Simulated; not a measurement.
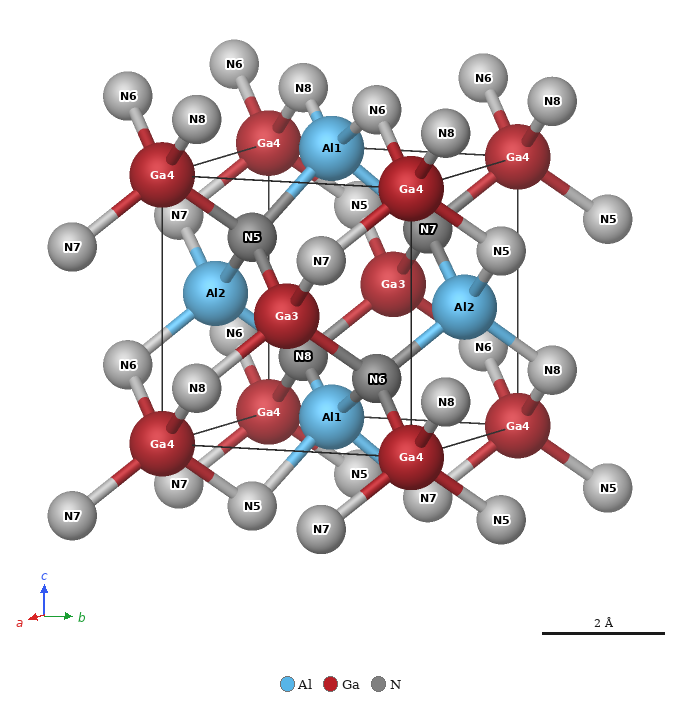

*The structure (ball-and-stick view of the cell of the calculation, seen slightly off an axis; neighbours outside the cell are drawn fainter; atoms are numbered from 1 in the order of the input). An atom can appear more than once, as a periodic image.*

Near neighbours in the periodic cell (some may lie outside the picture): Al has 4 N at 1.47 to 2.09 Å; Ga has 4 N at 1.95 Å; N has 2 Al at 1.47 to 2.09 Å and 2 Ga at 1.95 Å.

## Single-point calculation, with input and output: AlGaN2

System: AlGaN2 (8 atoms in the cell).
Method: DFT PBEsol, scalar-relativistic, plane waves, PAW, PAW set soft_1, no spin polarisation.

The structure derives from a Materials Project entry. Figures and captions count atoms from 1; the log counts them from 0 in places.

### Input file
```yaml
crystal:
  lattice:
    - [0.0, 0.0, 4.4229814814]
    - [3.1426171979, 3.1426171979, 0.0]
    - [-3.1426171979, 3.1426171979, 0.0]
  atoms:
    - { symbol: Al, position: [0.4468684187, 0.4439161728, 0.0560838272] }
    - { symbol: Al, position: [0.5, 0.0, 0.5] }
    - { symbol: Ga, position: [0.0, 0.5, 0.5] }
    - { symbol: Ga, position: [0.0, 0.0, 0.0] }
    - { symbol: "N", position: [0.7396036575, 0.25, 0.75] }
    - { symbol: "N", position: [0.7396036575, 0.75, 0.25] }
    - { symbol: "N", position: [0.2603963425, 0.75, 0.75] }
    - { symbol: "N", position: [0.2603963425, 0.25, 0.25] }
basis:
  ecutwfc: 420
kpoints:
  mp_grid: { grid: [6, 6, 6] }
hamiltonian:
  xc: pbesol
  pseudopotentials: { kind: paw, paw: { folder: soft_1 } }
scf:
  occupations: { method: gaussian, width: 0.05 }
output:
  forces: true
  stress: true
  eigenvalues: true
  write_density: true
  write_potential: true
  elf: true
  volumetric_format: npy
```

Run on 2 threads of Arm Neoverse N1, 98 GiB of memory available, shared host.

Run as:
```bash
dft run input.yaml --threads 2 --pin off --max-ram 4096MiB --backend cpu --events-out ev --progress --plain --runs-dir out
```

### Output
```
Warning: [file] the record states the generating functional pbe (its physics header spells it `PBE`), which answers neither for hamiltonian.xc's functional nor for the pbesol family's — results may be inconsistent (PPs are generated against a specific XC)
Warning: [file] the record states the generating functional pbe (its physics header spells it `PBE`), which answers neither for hamiltonian.xc's functional nor for the pbesol family's — results may be inconsistent (PPs are generated against a specific XC)
Warning: [file] the record states the generating functional pbe (its physics header spells it `PBE`), which answers neither for hamiltonian.xc's functional nor for the pbesol family's — results may be inconsistent (PPs are generated against a specific XC)
Engine: dft, aarch64-unknown-linux-gnu
Pseudopotentials: kind: paw
Pseudopotential: Al, paw, valence charge 3, recommended cutoff 420 eV (normal), [file]
Pseudopotential: Ga, paw, valence charge 13, recommended cutoff 420 eV (normal), [file]
Pseudopotential: N, paw, valence charge 5, recommended cutoff 420 eV (normal), [file]
Functional definition: PBEsol
  exchange = pbesol_x
  correlation = pbesol_c
Crystal: 8 atoms, lattice volume = 87.363 Å³
Basis set: ecut = 420 eV, 1743 PW (Γ), exchange–correlation on 60×60×60 points (8 copies of the dense FFT grid, shifted against one another)
Bands: 34, of which v1, the nominal top of the filled ones, is band 26 counted from 1 (25 counted from 0)
Symmetry: 2 space group operations
Space group: Cm (ITA 8), of the structure as read, at distance tolerance 4.4e-5 Å
k-points: 68 of 216 (time reversal used)
Non-local potential: Al, projectors of the file, l = 0: 2, l = 1: 2, l = 2: 1
Non-local potential: Ga, projectors of the file, l = 0: 2, l = 1: 2, l = 2: 3, l = 3: 1
Non-local potential: N, projectors of the file, l = 0: 2, l = 1: 2, l = 2: 1
PAW form: soft (Blöchl's): semilocal exchange-correlation on the pseudo side does not see the compensation charge
PAW frozen core: Al, regenerated for the run's functional, and the local potential with it (the file was generated under x = pbe(κ = 0.804, μ = 0.2195149727645171), c = pbe(β = 0.06672455060314922))
PAW frozen core: Ga, regenerated for the run's functional, and the local potential with it (the file was generated under x = pbe(κ = 0.804, μ = 0.2195149727645171), c = pbe(β = 0.06672455060314922))
PAW frozen core: N, regenerated for the run's functional, and the local potential with it (the file was generated under x = pbe(κ = 0.804, μ = 0.2195149727645171), c = pbe(β = 0.06672455060314922))
PAW one-centre angular grid: Al, 110 points (default); XC on 64 Gauss nodes
PAW one-centre angular grid: Ga, 590 points (default); XC on 64 Gauss nodes
PAW one-centre angular grid: N, 110 points (default); XC on 64 Gauss nodes
Initial density: superposition of atomic densities (chi_scale 0.1, normalization cell, long waves kept (reshape's long-wave potential 0.05 eV rms))
Initial wavefunctions: pseudopotential atomic-orbital guess
Functional: x = pbesol(κ = 0.804, μ = 0.12345679012345678), c = pbesol(β = 0.046)
SCF iter   1: F=—  HF=-10058.753384 eV  |F-HF|=—  |Δ(HF+E_count)|=         —  Δρ=1.29e-1  dr2=1.40e1  ethr=3.10e-3  ⟨swp⟩=6.5  Hψ=9942  notcnv=0  defer=3
preconditioner: auto → Resta (q_TF=auto, 2.502 Å⁻¹)  ε∞=4.1  [insulator: Δε(μ)=3.059 eV  Ē_g=16.341 eV  σ=0.050 eV  W_gap=1.00  n_scr=26 (ndim 8)  ℏωp=28.6 eV  f_vac=0.000  D(μ)=0.00/eV (n_scr^D=0)  ε∞_Penn≈4.1]
SCF iter   2: F=—  HF=-10054.732006 eV  |F-HF|=—  |Δ(HF+E_count)|=    4.02e0  Δρ=4.86e-2  dr2=1.18e0  ethr=3.10e-3  ⟨swp⟩=3.0  Hψ=5318  notcnv=0  defer=189
SCF iter   3: F=—  HF=-10054.399731 eV  |F-HF|=—  |Δ(HF+E_count)|=   3.32e-1  Δρ=2.04e-2  dr2=2.48e-1  ethr=2.27e-3  ⟨swp⟩=2.0  Hψ=2568  notcnv=0  defer=189
SCF iter   4: F=—  HF=-10054.334397 eV  |F-HF|=—  |Δ(HF+E_count)|=   6.53e-2  Δρ=2.61e-3  dr2=4.83e-3  ethr=4.77e-4  ⟨swp⟩=3.0  Hψ=4216  notcnv=0  defer=189
SCF iter   5: F=—  HF=-10054.336242 eV  |F-HF|=—  |Δ(HF+E_count)|=   1.85e-3  Δρ=2.38e-3  dr2=2.37e-3  ethr=9.28e-6  ⟨swp⟩=2.0  Hψ=4239  notcnv=0  defer=189
SCF iter   6: F=—  HF=-10054.335087 eV  |F-HF|=—  |Δ(HF+E_count)|=   1.16e-3  Δρ=3.09e-4  dr2=6.39e-5  ethr=4.56e-6  ⟨swp⟩=2.2  Hψ=3545  notcnv=0  defer=189
SCF iter   7: F=—  HF=-10054.335096 eV  |F-HF|=—  |Δ(HF+E_count)|=   9.25e-6  Δρ=1.36e-4  dr2=1.53e-5  ethr=1.23e-7  ⟨swp⟩=2.0  Hψ=4022  notcnv=0  defer=189
SCF iter   8: F=—  HF=-10054.335094 eV  |F-HF|=—  |Δ(HF+E_count)|=   1.52e-6  Δρ=5.41e-5  dr2=2.23e-6  ethr=2.94e-8  ⟨swp⟩=2.0  Hψ=3891  notcnv=0  defer=189
SCF iter   9: F=—  HF=-10054.335095 eV  |F-HF|=—  |Δ(HF+E_count)|=   2.18e-7  Δρ=1.34e-5  dr2=1.53e-7  ethr=4.29e-9  ⟨swp⟩=2.0  Hψ=2896  notcnv=0  defer=189
SCF iter  10: F=-10054.335095 eV  HF=-10054.335095 eV  |F-HF|=7.35e-9  |Δ(HF+E_count)|=   3.69e-8  Δρ=4.54e-6  dr2=1.70e-8  ethr=1.92e-10  ⟨swp⟩=14.0  Hψ=14777  notcnv=0
SCF 1 converged in 10 iterations: F = -10054.335095 eV  dr2 = 1.70e-8
  greatest PAW one-centre occupation: 0.996 electrons in one spin orbital (limit 2), on the Ga atom at site 3 (counted from 0), in its partial waves of l = 2
```

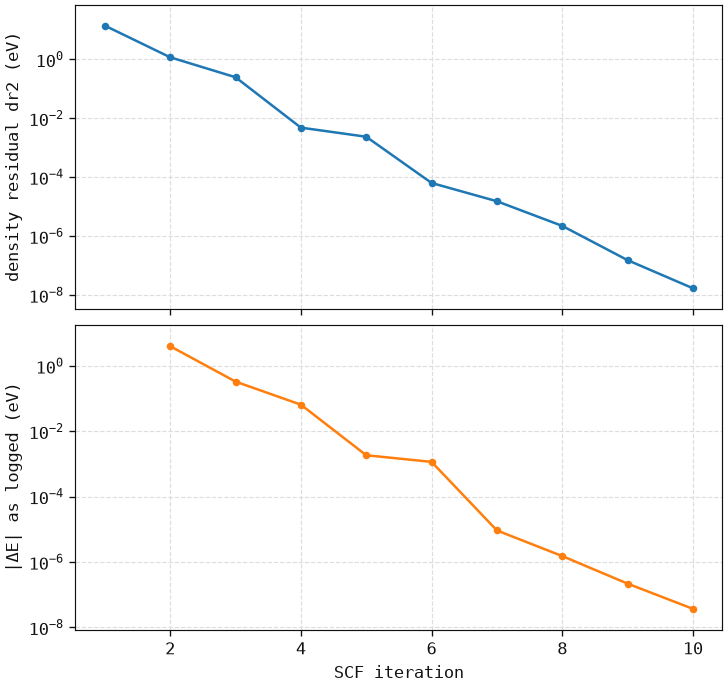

*Convergence of the self-consistent field: density residual dr2 and size of the energy change against the SCF iteration.*

The residual falls at every step.

```
SCF converged after 10 iterations
Free energy (F): -10054.335095 eV
Harris-Foulkes:  -10054.335095 eV  (|F-HF|=7.35e-9)
Internal energy: -10054.335095 eV  (E = F + TS)
E sigma→0 (E₀):  -10054.335095 eV
Fermi energy:    9.538291 eV
--- Per-component energies (eV) ---
  E_band       = -6.729369
  E_kinetic    = 795.967783
  E_local      = -3859.170469  (includes V_loc(G=0)·N_el)
  E_nonlocal   = -14.779766
  E_hartree    = 2233.711922
  E_xc         = -439.001045
  E_vxc        = -474.656193  (∫ρ·V_xc dr)
  E_paw        = -5322.373540  (= ΣΔE_a)
  E_vpaw       = -921.518537  (= ΣTr[D̂ρ^β])
  E_aug_tail   = 0.003002  (compensation charges beyond the density's cutoff)
  E_ewald      = -3450.569613
  E_core_change = 1.876632  (= ΣΔE_core)
  E_smearing   = -0.000000  (= −TS)
  E_closure    = -0.000000  (closes the sum)
  Σ components = -10054.335095   (vs F -10054.335095, Δ=0.00e0)
--- Forces (eV/Å), atoms counted from 1 ---
  atom   1  Al    16.60453574     0.00000000    11.17373833
  atom   2  Al    -1.45101015     0.00000000     0.56659670
  atom   3  Ga    -0.23492020     1.31087737    -1.01493200
  atom   4  Ga    -0.23492020    -1.31087737    -1.01493200
  atom   5  N     -0.49898527     0.46502980    -0.65705141
  atom   6  N     -0.49898527    -0.46502980    -0.65705141
  atom   7  N     -1.05580619     0.00000000     0.00122128
  atom   8  N    -12.62980771     0.00000000    -8.39752822
  max |Σ_I F_I| component: 1.01e-4 eV/Å
--- Stress (GPa, compression-positive) ---
       23.930088       0.000000      17.828268
        0.000000      -2.037690      -0.000000
       17.828272      -0.000000      10.157636
  P = ⅓ Tr σ = 10.6833 GPa (106.833 kbar)
--- Band table (eV; the first three rows and the last of 68) ---
  k-point 0: bands = ["-7.5965", "-6.0765", "-5.6706", "-5.6319", "-4.8263", "-4.8220", "-4.7912", "-4.7641", "-4.6513", "-4.6389", "-4.5998", "-3.7559", "-3.1051", "-3.0969", "1.9277", "2.5191", "3.2636", "5.5355", "5.5915", "5.7100", "6.1229", "6.2755", "6.3101", "8.0843", "8.4496", "8.4626", "10.6140", "11.0782", "11.2168", "12.5860", "14.3998", "15.5867", "16.6973", "19.4658"]
  k-point 1: bands = ["-7.5117", "-6.0729", "-5.6758", "-5.6459", "-4.8279", "-4.8125", "-4.7891", "-4.7421", "-4.6732", "-4.6579", "-4.6100", "-3.8083", "-3.2628", "-3.0553", "2.1892", "2.6343", "3.4312", "5.3112", "5.3852", "5.6763", "5.8758", "6.1988", "6.2583", "7.6558", "8.0763", "8.3073", "11.2893", "11.5172", "11.7941", "13.0892", "14.7197", "16.0104", "16.9893", "18.9933"]
  k-point 2: bands = ["-7.3160", "-6.0579", "-5.7240", "-5.6600", "-4.8294", "-4.7874", "-4.7540", "-4.7390", "-4.6883", "-4.6828", "-4.6329", "-4.1294", "-3.3720", "-2.9624", "2.7118", "2.9327", "3.8509", "4.8277", "4.9972", "5.2899", "5.3919", "6.3181", "6.4466", "6.6656", "7.6620", "7.9343", "12.2959", "12.5741", "13.1142", "14.2305", "15.4007", "16.7651", "17.7402", "18.1889"]
  k-point 67: bands = ["-7.0230", "-5.9338", "-5.7718", "-5.6811", "-4.8128", "-4.7849", "-4.7017", "-4.6791", "-4.6777", "-4.6677", "-4.2807", "-3.8738", "-3.4745", "-3.3367", "1.0682", "1.2387", "1.7697", "2.6618", "6.4910", "6.7411", "6.9444", "7.6298", "7.7401", "7.8816", "8.2263", "8.3201", "13.0311", "13.3538", "14.4655", "14.7541", "16.8013", "16.9203", "17.2162", "17.9658"]
```

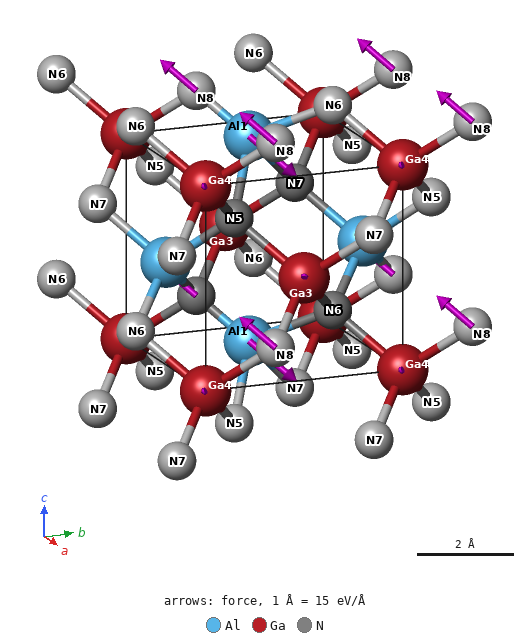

*Forces on the atoms as pink arrows (ball-and-stick view of the cell of the calculation, seen slightly off an axis; neighbours outside the cell are drawn fainter; atoms are numbered from 1 in the order of the input); the smallest are left out.*

The largest act on Al1 (20.01 eV/Å); N8 (15.17 eV/Å). The geometry is not a stationary point of this energy.

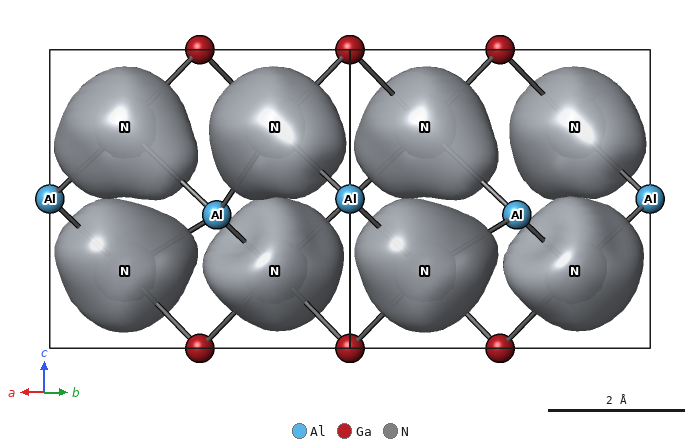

*Isosurface of the ELF at 0.7 (grey), seen along [110]. Only the valence region is drawn (cores and ρ < 0.01 e/Å³ removed). Sticks mark near contacts. The outline is the cell set on symmetry axes.*

Along the contacts the grid gives the following. Al–N (1.47 Å): the ELF is about 0.85 at the midpoint. Ga–N (1.95 Å): the ELF is about 0.45 at the midpoint. In a PAW calculation such maps are meaningful between the atoms, not at the nuclei.

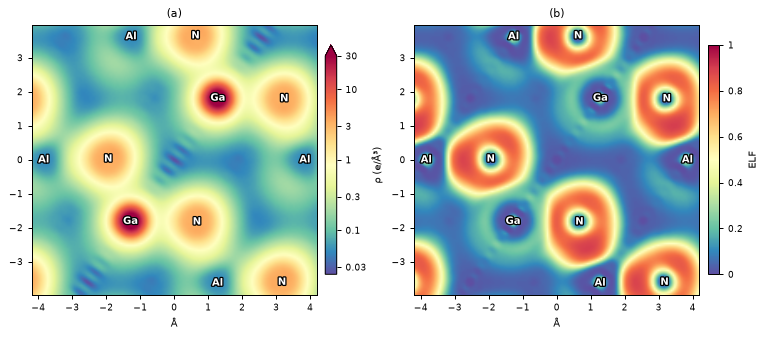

*(a) valence pseudo-density; (b) ELF on the (111) plane of the conventional cell.*

The section cuts through Al, Ga and N sites. Ga–N (1.95 Å): ρ is about 0.74 e/Å³ halfway; the ELF is about 0.45 at the midpoint. Away from the nuclei the density in this plane falls to 0.02 e/Å³ at its lowest.

### Key numbers

- outcome: converged
- space group (tolerance 0.01 Å): Cm (8)
- electrons treated: 52
- free energy: −10054.3351 eV
- Fermi energy: 9.538 eV
- gap on the k-point mesh: 2.15 eV
- pressure: 10.68 GPa
- largest force (length of the vector): 20.014 eV/Å
- wall time: 26 s (CPU time 52 s)
- peak memory: 0.42 GiB

### Notes

The program warns: the PAW datasets were made with another functional.
